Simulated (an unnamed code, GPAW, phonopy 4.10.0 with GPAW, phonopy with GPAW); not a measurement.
# PbS (Galena): bases and programs for finite displacements, part 3 of 3

Wanted: supercells of PbS (Galena) of one size, with several sources of forces.

unnamed code; DFT LDA, scalar-relativistic, plane waves, PAW (first level; the others are named where they enter).

So far, highest frequency (cm⁻¹): step 5 (reference phonons by linear response, LDA) 238; step 8 (force constants by phonopy, GPAW LDA (own cell)) 238.

The database entry behind the starting cell differs from later determinations by our own check (about 0.1 % short), so it need not match the best structure at ambient conditions.

### Step 10. Displaced cells, GPAW LDA

A uniform real-space grid takes the place of plane waves; its spacing sets the accuracy.

This step: DFT LDA, scalar-relativistic, real-space grid, GPAW PAW setups (GPAW 26.7.0).

forces.py reads:

```python
import os
import numpy as np
from ase.io import read, write
from gpaw import GPAW, FermiDirac
from glob import glob
from ase.parallel import parprint, world

def calculator(label):
    return GPAW(mode='fd', h=0.18, xc='LDA', kpts={'size': (5, 5, 5), 'gamma': True}, occupations=FermiDirac(0.1),
                convergence={'forces': 1e-4, 'density': 1e-6}, maxiter=200, txt=label + '.txt')

forces = []
for name in sorted(glob('POSCAR-*')):
    atoms = read(name, format='vasp')
    atoms.calc = calculator(name.replace('POSCAR', 'disp'))
    forces.append(atoms.get_forces())
    parprint(name, 'energy', round(atoms.get_potential_energy(), 6), 'eV  largest force', round(float(abs(forces[-1]).max()), 5), 'eV/A', flush=True)
if world.rank == 0:
    np.save('forces.npy', np.array(forces))
```

POSCAR reads:

```
Pb S 
 1.0000000000000000
    -2.9230646793999999    0.0000000000000000    2.9230646793999999
     0.0000000000000000    2.9230646793999999    2.9230646793999999
    -2.9230646793999999    2.9230646793999999    0.0000000000000000
 Pb  S  
   1   1
Direct
 -0.0000000000000000  0.0000000000000000 -0.0000000000000000
  0.5000000000000000  0.5000000000000000  0.5000000000000000
```

displace.py reads:

```python
import phonopy
from phonopy.interface.calculator import read_crystal_structure, write_supercells_with_displacements

cell, info = read_crystal_structure('POSCAR', interface_mode='vasp')
ph = phonopy.Phonopy(cell, supercell_matrix=[2, 2, 2], primitive_matrix='P')
ph.generate_displacements(distance=0.02)
write_supercells_with_displacements('vasp', ph.supercell, ph.supercells_with_displacements)
ph.save('phonopy_disp.yaml')
print(len(ph.supercells_with_displacements), 'displaced supercells of', len(ph.supercell), 'atoms')
```

The run is started by

```sh
$ python displace.py
$ mpirun -n 4 gpaw python forces.py
```

Log:

```text
POSCAR-001 energy -81.985432 eV  largest force 0.073 eV/A
POSCAR-002 energy -81.985536 eV  largest force 0.05432 eV/A
```

The largest force components lie between 0.054 and 0.073 eV/Å.

### Step 11. Force constants by phonopy, GPAW LDA

phonons.py reads:

```python
import numpy as np
import phonopy

ph = phonopy.load('phonopy_disp.yaml', produce_fc=False, is_nac=False)
f = np.load('forces.npy')
ph.forces = f - f.mean(axis=1, keepdims=True)
ph.produce_force_constants()
ph.symmetrize_force_constants()
ph.run_mesh([2, 2, 2], is_gamma_center=True)
for q, w, x in zip(ph.mesh.qpoints, ph.mesh.weights, ph.mesh.frequencies):
    print('q', np.round(q, 4), 'weight', w, 'THz', np.round(x, 3))
ph.run_mesh([15, 15, 15], is_gamma_center=True)
ph.run_thermal_properties(temperatures=[100, 300], cutoff_frequency=0.05)
for t, F, S, C in zip(*ph.thermal_properties.thermal_properties):
    print(f'T {t:.0f} K  F {F:.3f} kJ/mol  S {S:.3f} J/K/mol  Cv {C:.3f} J/K/mol')
```

The run is started by

```sh
$ python phonons.py
```

Log:

```text
q [0. 0. 0.] weight 1 THz [-0.    -0.     0.     3.218  3.218  3.218]
q [-0.5  0.   0. ] weight 4 THz [2.277 2.277 3.602 6.411 6.411 7.368]
q [-0.5 -0.5  0. ] weight 3 THz [2.029 2.029 2.415 3.79  3.79  3.984]
T 100 K  F 3.410 kJ/mol  S 31.154 J/K/mol  Cv 37.084 J/K/mol
T 300 K  F -8.343 kJ/mol  S 79.543 J/K/mol  Cv 48.067 J/K/mol
```

Numbers from this step:

| Quantity | Value |
| --- | --- |
| mean frequency | 129.2 cm⁻¹ |
| Debye temperature (second moment) | 260 K |
| logarithmic mean frequency | 117.2 cm⁻¹ |
| highest optical zone-centre mode (no LO-TO term) | 107.3 cm⁻¹ |
| lowest optical zone-centre mode | 107.3 cm⁻¹ |
| lowest mode on the q mesh (acoustic ones at the zone centre apart) | 67.66 cm⁻¹ |
| zero-point energy per atom | 24.03 meV |
| heat capacity at 300 K | 24.04 J/(mol atoms K) |
| vibrational entropy at 300 K | 39.79 J/(mol atoms K) |

No LO-TO term; unit eigenvectors of the mass-weighted matrix. The modes at Γ (shares of kinetic energy by element, %):

| mode | frequency (cm⁻¹) | symmetry | Pb % | S % |
| --- | --- | --- | --- | --- |
| 1 | 0.0 | T1u | 87 | 13 |
| 2 | 0.0 | T1u | 87 | 13 |
| 3 | 0.0 | T1u | 87 | 13 |
| 4 | 107.3 | T1u | 13 | 87 |
| 5 | 107.3 | T1u | 13 | 87 |
| 6 | 107.3 | T1u | 13 | 87 |

Frequencies (cm⁻¹) at each irreducible wavevector; negative means imaginary. Frequencies by wavevector:

| q (fractions) | star | mode 1 | mode 2 | mode 3 | mode 4 | mode 5 | mode 6 |
| --- | --- | --- | --- | --- | --- | --- | --- |
| 0 0 0 | 1 | 0 | 0 | 0 | 107.3 | 107.3 | 107.3 |
| -0.5 0 0 | 4 | 75.95 | 75.95 | 120.1 | 213.9 | 213.9 | 245.8 |
| -0.5 -0.5 0 | 3 | 67.66 | 67.66 | 80.57 | 126.4 | 126.4 | 132.9 |

Phonopy, no LO-TO term. The phonon branches at the labelled points (cm⁻¹):

| point | branch 1 | branch 2 | branch 3 | branch 4 | branch 5 | branch 6 |
| --- | --- | --- | --- | --- | --- | --- |
| Γ | 0 | 0 | 0 | 107 | 107 | 107 |
| X | 68 | 68 | 81 | 126 | 126 | 133 |
| U | 70 | 86 | 88 | 159 | 170 | 174 |
| jump to K | 70 | 86 | 88 | 159 | 170 | 174 |
| Γ | 0 | 0 | 0 | 107 | 107 | 107 |
| L | 76 | 76 | 120 | 214 | 214 | 246 |
| W | 79 | 84 | 84 | 166 | 169 | 169 |
| X | 68 | 68 | 81 | 126 | 126 | 133 |

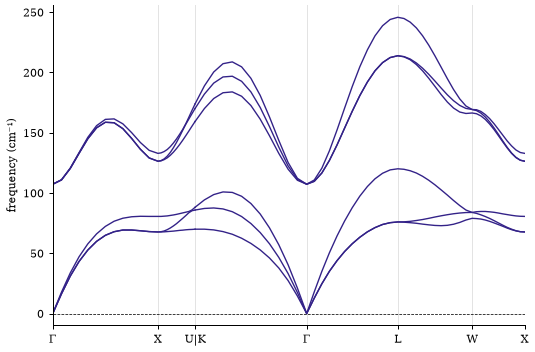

Phonon branches along the path.

The phonon density of states has structure finer than the step of the table below, so its rows give means over 20 cm⁻¹, whole bins alone (the curve runs from -10 to 262 cm⁻¹). Peaks (cm⁻¹: height): Pb 72.2: 0.129; S 169.8: 0.0538, 178.3: 0.0585, 190.3: 0.054.

Phonopy on the run's constants, 17x17x17 mesh, Gaussian sigma 2.0 cm-1. Phonon density of states against wavenumber; means over each step; values in 1/cm⁻¹/cell:

| wavenumber (cm⁻¹) | Pb | S |
| --- | --- | --- |
| 0 | 2.6e-5 | 3.4e-6 |
| 20 | 5.7e-4 | 6.3e-5 |
| 40 | 0.00408 | 2.0e-4 |
| 60 | 0.0347 | 3.3e-4 |
| 80 | 0.0772 | 2.5e-4 |
| 100 | 0.0276 | 1.0e-4 |
| 120 | 0.00508 | 0.00190 |
| 140 | 2.3e-4 | 0.0115 |
| 160 | 2.8e-4 | 0.0360 |
| 180 | 1.6e-4 | 0.0511 |
| 200 | 5.8e-5 | 0.0359 |
| 220 | 6.2e-6 | 0.00996 |
| 240 | 0 | 0.00274 |

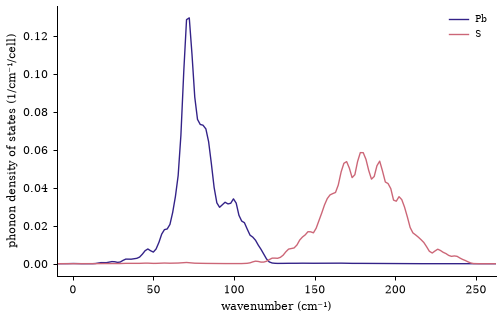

Phonon density of states, plotted against wavenumber.

Harmonic thermodynamic functions per atom, summed by phonopy over a mesh off the zone centre; melting is ignored. Thermodynamic functions:

| T (K) | F_vib (meV/atom) | S (J/mol-atom/K) | C_V (J/mol-atom/K) |
| --- | --- | --- | --- |
| 0 | 24.03 | 0 | 0 |
| 50 | 23.17 | 5.469 | 10.31 |
| 100 | 17.66 | 15.59 | 18.55 |
| 200 | -6.69 | 30.23 | 22.99 |
| 300 | -43.27 | 39.79 | 24.04 |
| 400 | -88.29 | 46.76 | 24.43 |
| 500 | -139.7 | 52.24 | 24.61 |
| 600 | -196.2 | 56.73 | 24.71 |
| 700 | -257.1 | 60.55 | 24.77 |
| 800 | -321.6 | 63.86 | 24.81 |
| 900 | -389.3 | 66.78 | 24.84 |
| 1000 | -459.9 | 69.4 | 24.86 |

The highest mode goes from 238 cm⁻¹ in the first level to 246 cm⁻¹ in the same cell.

### Step 12. Side by side: unnamed-code LDA and GPAW LDA h 0.18

Modes are paired by rank here, not by symmetry.

Worked out from the results:

```yaml
root_mean_square_difference: 20.03 cm⁻¹
largest_difference: 29.38 cm⁻¹
```

The 12 of 15 modes that differ most. Frequencies side by side:

| q (reciprocal lattice) | mode | unnamed-code LDA (cm⁻¹) | GPAW LDA h 0.18 (cm⁻¹) |
| --- | --- | --- | --- |
| 0 0 0 | 4 | 77.94 | 107.3 |
| 0 0 0 | 5 | 77.94 | 107.3 |
| 0 0 0 | 6 | 77.94 | 107.3 |
| 0 0 -0.5 | 1 | 55.92 | 75.95 |
| 0 0 -0.5 | 2 | 55.92 | 75.95 |
| 0 0 -0.5 | 3 | 108.6 | 120.1 |
| 0 -0.5 -0.5 | 1 | 42.7 | 67.66 |
| 0 -0.5 -0.5 | 2 | 42.7 | 67.66 |
| 0 -0.5 -0.5 | 3 | 62.33 | 80.57 |
| 0 -0.5 -0.5 | 4 | 111.3 | 126.4 |
| 0 -0.5 -0.5 | 5 | 111.3 | 126.4 |
| 0 -0.5 -0.5 | 6 | 118.4 | 132.9 |

Differences on the mesh leave out the acoustic modes at Γ and count each listed wavevector once.

The largest difference on the solved modes is 29.4 cm⁻¹, 12 % of the first level's highest frequency, between 78 and 107 cm⁻¹ as paired by rank. With one functional a miss of this size is no scatter between programs: it points to the grid, as the forces didn't sum to zero, and perhaps the basis, of the second run.

### Step 13. The ladder

Results are set side by side.

The reference's highest value is that of its solved modes; the CPU times of displaced-cell rows hold their relaxation where they had one. Ladder, by row:

| level | volume (Å³/atom) | highest (cm⁻¹) | mean of the real modes (cm⁻¹) | deepest imaginary point, path included (cm⁻¹; 0: none) | zero-point energy (eV/cell) | CPU time (s) | supercell |
| --- | --- | --- | --- | --- | --- | --- | --- |
| unnamed-code LDA | 24.98 | 237.9 | 116.3 | 0 | 0.04326 | 155.5 | 2x2x2 |
| GPAW LDA 500 (own cell) | 24.86 | 237.7 | 114.5 | 0 | 0.04259 | – | 2x2x2 |
| GPAW LDA h 0.18 | 24.98 | 245.8 | 129.2 | 0 | 0.04805 | – | 2x2x2 |

The highest mode spans 237.7 to 245.8 cm⁻¹ over the rows.

### Step 14. What came out

* space group after relaxation: Fm-3m
* volume per atom: 25.0 Å³
* gap on the k-mesh: 0.0643 eV
* highest optical zone-centre mode (no LO-TO term) (first level): 77.9 cm⁻¹
* lowest mode on the q mesh (acoustic ones at the zone centre apart) (first level): 42.7 cm⁻¹
* zero-point energy per atom (first level): 21.6 meV
* heat capacity at 300 K (first level): 24.2 J/(mol atoms K)
* highest frequency, unnamed-code LDA: 237.9 cm⁻¹
* highest frequency, GPAW LDA 500 (own cell): 237.7 cm⁻¹
* highest frequency, GPAW LDA h 0.18: 245.8 cm⁻¹

What this shows: In the first level's cell, GPAW LDA h 0.18 misses unnamed-code LDA by 8.4 % of its highest frequency (root mean square). Each in its own relaxed cell, GPAW LDA 500 misses unnamed-code LDA by 0.61 % of its highest frequency (root mean square). With unnamed-code LDA, PbS (Galena) is stable on the wavevectors solved, and its spectrum reaches 238 cm⁻¹. GPAW LDA 500 (own cell) and GPAW LDA h 0.18 stand 8.9 % apart by the same measure. Where modes are paired by rank, a crossing of modes can hide larger changes than these shares show. These are harmonic frequencies at zero temperature: anharmonic shifts and linewidths and thermal expansion are left out. Spin-orbit coupling is left out, which can matter for the heavy elements here. The q mesh stands for a supercell only 8.3 Å across, so branches between the solved wavevectors are rough. The electrons are smeared by 0.1 eV in the forces, which acts like an electron temperature; in a metal or semimetal, modes can move by several per cent with it and with the k mesh.

[Host names and launcher messages were left out of these logs when they were recorded.]

[Logs are printed without paths, hosts, clocks, repeated set-up lines and the standing remarks that a program may print on its own settings, such as how far it seeks lower states.]

[Hosts, paths, dates, database ids (printed as entryN), source tags and the programs' standing remarks are cut or masked in the printed files.]
